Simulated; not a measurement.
# SnS: response to strain

Aim: deform SnS (equal xx and yy strain of +1 %) and compute stress, forces and field gradients with LAPW, PAW and all-electron datasets made for the crystal.

Computed with an electronic-structure code (DFT PBE, scalar-relativistic, unless a step's input says otherwise).

### 1 The system as given

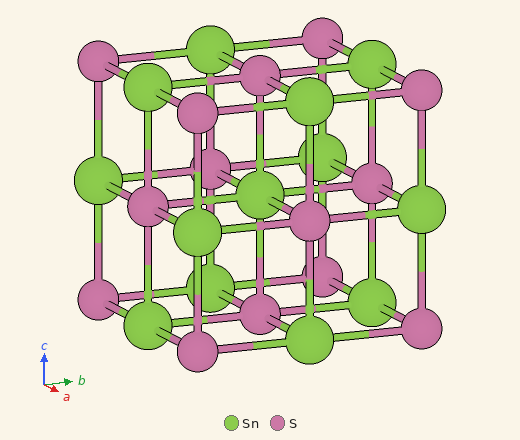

Start, viewed slightly off an axis; tin green, sulfur pink. Atoms on the faces are drawn again on the opposite ones. The cell drawn here is the conventional one.

Coordinates:

```cif
data_structure
_symmetry_space_group_name_H-M 'P 1'
_symmetry_Int_Tables_number 1
_cell_length_a 4.1012
_cell_length_b 4.1012
_cell_length_c 4.1012
_cell_angle_alpha 60.000
_cell_angle_beta 60.000
_cell_angle_gamma 60.000
_cell_volume 48.78
loop_
_atom_site_label
_atom_site_type_symbol
_atom_site_fract_x
_atom_site_fract_y
_atom_site_fract_z
_atom_site_occupancy
Sn1 Sn 0.50000 0.50000 0.50000 1
S1 S 0.00000 0.00000 0.00000 1
```

Atoms are numbered in the order of the input: Sn1, S2.

### 2 The deformed structure

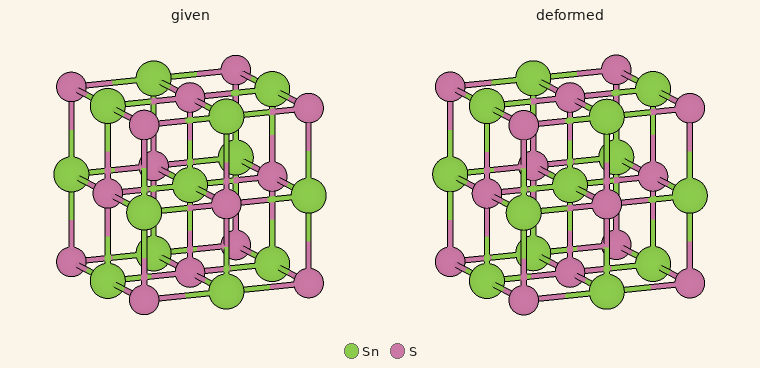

Given and deformed, at one scale.

Space group Fm-3m before, I4/mmm after.

### 3 All-electron LAPW

Contents of input.yaml:

```yaml
crystal:
  lattice:
    - [0.0, 2.929, 2.9]
    - [2.929, 0.0, 2.9]
    - [2.929, 2.929, 0.0]
  atoms:
    - { symbol: Sn, position: [0.5, 0.5, 0.5] }
    - { symbol: S, position: [0.0, 0.0, 0.0] }
kpoints:
  mp_grid: { grid: [9, 9, 9] }
  band_path:
    path:
      - [0.0, 0.0, 0.0]
      - [0.0, 0.5, 0.5]
      - [0.25, 0.75, 0.5]
      - [0.0, 0.5, 0.0]
      - [0.0, 0.0, 0.0]
      - [0.5, 0.5, 0.0]
      - [0.3775125, 0.6224875, 0.0]
      - [-0.3775125, 0.3775125, 0.0]
      - [0.0, 0.0, 0.0]
    npoints: 5
scf:
  occupations: { method: fermi_dirac, width: 0.03 }
hamiltonian:
  xc: pbe
  pseudopotentials: { kind: all_electron, lapw: { basis_error: 0.0005 } }
output:
  forces: true
  stress: true
  eigenvalues: true
```

Launch:

```sh
$ dft run input.yaml --threads 1 --pin off --max-ram 3072MiB --backend cpu --events-out ev --progress --plain --runs-dir out
```

The log of the run, cut to the lines that bear on the results:

```text
LAPW: plane waves up to 7.173 Å⁻¹, error target 5.0e-4 eV per atom; small_component_spin mean_spin; S in spheres of 1.294 Å, 14 of its electrons in bands, Dirac shells []; Sn in spheres of 1.606 Å, 22 of its electrons in bands, Dirac shells []
[...]
Pseudopotentials: kind: all_electron
Pseudopotential: Sn, LAPW, valence charge 22, Koelling and Harmon's equation, gaussian nucleus
Pseudopotential: S, LAPW, valence charge 14, Koelling and Harmon's equation, gaussian nucleus
Functional definition: PBE
[...]
Crystal: 2 atoms, lattice volume = 49.758 Å³
Basis set: ecut = 196.04722890614227 eV, 331 PW (Γ), exchange–correlation at level 2
Bands: 22, of which v1, the nominal top of the filled ones, is band 18 counted from 1 (17 counted from 0)
Symmetry: 16 space group operations
Space group: I4/mmm (ITA 139), of the structure as read, at distance tolerance 3.7e-5 Å
k-points: 75 of 729
[...]
SCF iter   1: F=—  HF=-178953.283965 eV  |F-HF|=—  |Δ(HF+E_count)|=         —  Δρ=3.09e-2  dr2=1.04e0  ethr=2.90e-3  ⟨swp⟩=2.0  Hψ=10816  notcnv=0
[...]
the basis was enlarged: its passes take 54.1 KiB over the memory plan, 1 of 1 planned eigensolver slots
[...]
SCF iter   7: F=-178952.933246 eV  HF=-178952.933246 eV  |F-HF|=3.28e-8  |Δ(HF+E_count)|=   1.64e-8  Δρ=5.11e-6  dr2=1.35e-8  ethr=5.05e-9  ⟨swp⟩=2.1  Hψ=4954  notcnv=0
[...]
NSCF: frozen V_eff on 41 k-points
SCF converged after 7 iterations
Free energy (F): -178952.933246 eV
[...]
E sigma→0 (E₀):  -178952.933246 eV
Entropy (-TS):   -0.000000 eV (-0.000 meV/atom)
Fermi energy:    10.588225 eV
[...]
--- Forces (eV/Å), atoms counted from 1 ---
  atom   1  Sn     0.00000000     0.00000000     0.00000000
  atom   2  S     -0.00000000     0.00000000     0.00000000
[...]
--- Stress (GPa, compression-positive) ---
       -0.097680       0.000000       0.000000
        0.000000      -0.097680       0.000000
        0.000000       0.000000       1.079226
  P = ⅓ Tr σ = 0.2946 GPa (2.946 kbar)
--- Band table (eV; the first three rows and the last of 75) ---
  k-point 0: bands = ["-195.4225", "-140.2026", "-140.2026", "-140.2026", "-119.3079", "-75.0967", "-75.0967", "-75.0921", "-11.3257", "-11.3234", "-11.3234", "-11.3169", "-11.3127", "-3.5319", "5.4481", "7.7458", "7.8344", "7.8344", "14.9937", "14.9937", "15.2260", "16.2758"]
[...]
```

Run time: 13 s. Hardware: 1 thread of Intel Xeon Platinum 8488C (Sapphire Rapids), shared host; peak memory 0.41 GiB.

In short: pressure 0.29 GPa; gap 0.37 eV, indirect from N to S–S0.

### 4 Frozen-core PAW

Contents of input.yaml:

```yaml
crystal:
  lattice:
    - [0.0, 2.929, 2.9]
    - [2.929, 0.0, 2.9]
    - [2.929, 2.929, 0.0]
  atoms:
    - { symbol: Sn, position: [0.5, 0.5, 0.5] }
    - { symbol: S, position: [0.0, 0.0, 0.0] }
kpoints:
  mp_grid: { grid: [9, 9, 9] }
scf:
  occupations: { method: fermi_dirac, width: 0.03 }
hamiltonian:
  xc: pbe
  pseudopotentials: { kind: paw }
output:
  forces: true
  stress: true
  eigenvalues: true
  efg: { contact_densities: true }
```

Launch:

```sh
$ dft run input.yaml --threads 1 --pin off --max-ram 3072MiB --backend cpu --events-out ev --progress --plain --runs-dir out
```

The log of the run, cut to the lines that bear on the results:

```text
Sn: output.efg is read without spin–orbit coupling, which moves field gradients at and beside such atoms by some per cent and up to a factor of two; PAW files take it under magnetization.noncollinear and magnetization.spin_orbit
[...]
Pseudopotentials: kind: paw
Pseudopotential: Sn, paw, valence charge 14, recommended cutoff 420 eV (normal)
Pseudopotential: S, paw, valence charge 6, recommended cutoff 420 eV (normal)
[... 1 set-up line as earlier in the session ...]
[...]
Crystal: 2 atoms, lattice volume = 49.758 Å³
Basis set: ecut = 420 eV, 941 PW (Γ), exchange–correlation on 60×60×60 points (8 copies of the dense FFT grid, shifted against one another)
Bands: 14, of which v1, the nominal top of the filled ones, is band 10 counted from 1 (9 counted from 0)
[... 2 set-up lines as earlier in the session ...]
k-points: 75 of 729
[...]
--- Forces (eV/Å), atoms counted from 1 ---
  atom   1  Sn     0.00000000     0.00000000     0.00000000
  atom   2  S      0.00000000     0.00000000    -0.00000000
[...]
--- Stress (GPa, compression-positive) ---
       -0.099539       0.000000       0.000000
        0.000000      -0.099539       0.000000
        0.000000       0.000000       1.078189
  P = ⅓ Tr σ = 0.2930 GPa (2.930 kbar)
--- PAW observables at the nuclei: V_zz in 10²¹ V/m², potentials from the cell's mean, atoms counted from 1 ---
  atom   1  Sn V_zz =    -1.372515   η = 0.0000   by run symmetry: allowed
            electrostatic potential = -8170.963341 V   contact ρ = 1236495.370160 e/Å³
  atom   2  S  V_zz =    -0.062972   η = 0.0000   by run symmetry: allowed
            electrostatic potential = -1634.922132 V   contact ρ = 19771.748563 e/Å³
--- Band table (eV; the first three rows and the last of 75) ---
  k-point 0: bands = ["-13.2634", "-13.2607", "-13.2607", "-13.2546", "-13.2498", "-5.4733", "3.5065", "5.8049", "5.8935", "5.8935", "13.0524", "13.0524", "13.2849", "14.3349"]
[...]
```

It took 3.6 s on 1 thread of Intel Xeon Platinum 8488C (Sapphire Rapids), shared host; peak memory 0.44 GiB.

This run gives: pressure 0.29 GPa; gap on the k mesh 0.73 eV (an odd mesh misses the zone boundary); Vzz Sn1 -1.37 (η = 0.00), S2 -0.06 (η = 0.00) (10²¹ V/m²).

### 5 All-electron PAW on datasets made for the crystal

Edit input.yaml of step 4 so:

```diff
@@ -14,3 +14,3 @@
   xc: pbe
-  pseudopotentials: { kind: paw }
+  pseudopotentials: { kind: all_electron, datasets: crystal }
 output:
```

Launch:

```sh
$ dft run input.yaml --threads 1 --pin off --max-ram 3072MiB --backend cpu --events-out ev --progress --plain --runs-dir out
```

The log of the run, cut to the lines that bear on the results:

```text
[...]
Sn: output.efg is read without spin–orbit coupling, which moves field gradients at and beside such atoms by some per cent and up to a factor of two; PAW files take it under magnetization.noncollinear and magnetization.spin_orbit
[...]
[... 1 set-up line as earlier in the session ...]
Pseudopotential: Sn, paw, valence charge 14, recommended cutoff 260 eV (normal), Koelling and Harmon's equation, gaussian nucleus
Pseudopotential: S, paw, valence charge 6, recommended cutoff 260 eV (normal), Koelling and Harmon's equation, gaussian nucleus
[... 1 set-up line as earlier in the session ...]
[...]
Crystal: 2 atoms, lattice volume = 49.758 Å³
Basis set: ecut = 260 eV, 499 PW (Γ), exchange–correlation on 48×48×48 points (8 copies of the dense FFT grid, shifted against one another)
Bands: 14, of which v1, the nominal top of the filled ones, is band 10 counted from 1 (9 counted from 0)
[... 1 set-up line as earlier in the session ...]
[...]
--- Forces (eV/Å), atoms counted from 1 ---
  atom   1  Sn     0.00000000     0.00000000     0.00000000
  atom   2  S      0.00000000     0.00000000     0.00000000
[...]
--- Stress (GPa, compression-positive) ---
       -0.097635       0.000000       0.000000
        0.000000      -0.097635      -0.000000
        0.000000       0.000000       1.079422
  P = ⅓ Tr σ = 0.2947 GPa (2.947 kbar)
--- PAW observables at the nuclei: V_zz in 10²¹ V/m², potentials from the cell's mean, atoms counted from 1 ---
  atom   1  Sn V_zz =    -1.403550   η = 0.0000   by run symmetry: allowed
            electrostatic potential = -8170.912530 V   contact ρ = 1236407.431351 e/Å³
  atom   2  S  V_zz =    -0.061908   η = 0.0000   by run symmetry: allowed
            electrostatic potential = -1634.843556 V   contact ρ = 19789.851638 e/Å³
--- Band table (eV; the first three rows and the last of 75) ---
  k-point 0: bands = ["-11.3256", "-11.3234", "-11.3234", "-11.3170", "-11.3129", "-3.5318", "5.4482", "7.7458", "7.8345", "7.8345", "14.9938", "14.9938"]
[...]
```

Wall time 6.6 s (1 thread of Intel Xeon Platinum 8488C (Sapphire Rapids), shared host); peak memory 0.49 GiB.

Result: pressure 0.29 GPa; gap on the k mesh 0.73 eV (an odd mesh misses the zone boundary); Vzz Sn1 -1.40 (η = 0.00), S2 -0.06 (η = 0.00) (10²¹ V/m²).

### 6 Side by side

Stress (GPa, compression positive):

```csv
method,xx,yy,zz,yz,xz,xy
LAPW,-0.10,-0.10,1.08,0.00,0.00,0.00
PAW,-0.10,-0.10,1.08,0.00,0.00,0.00
crystal datasets,-0.10,-0.10,1.08,0.00,0.00,0.00
```

| method | pressure (GPa) | gap on the k mesh (eV) | Vzz Sn1 (10²¹ V/m²) | Vzz S2 (10²¹ V/m²) | SCF cycles, all passes |
| --- | --- | --- | --- | --- | --- |
| LAPW | 0.29 | 0.73 | – | – | 7 |
| PAW | 0.29 | 0.73 | -1.37 | -0.06 | 6 |
| crystal datasets | 0.29 | 0.73 | -1.40 | -0.06 | 7 |

### 7 Outcome

| quantity | value |
| --- | --- |
| pressure | LAPW 0.29, PAW 0.29, crystal datasets 0.29 GPa |
| largest shear or deviatoric stress (LAPW) | 0.78 GPa |

**Reading.** The largest part of the stress beyond the pressure is 0.78 GPa in size, in the zz component; the atoms are carried along and not relaxed. No run of the undeformed cell stands beside it, so the pressure holds what the given cell had before the change. PAW: stress within 0.01 GPa of LAPW. Crystal datasets: stress within 0.01 GPa of LAPW.
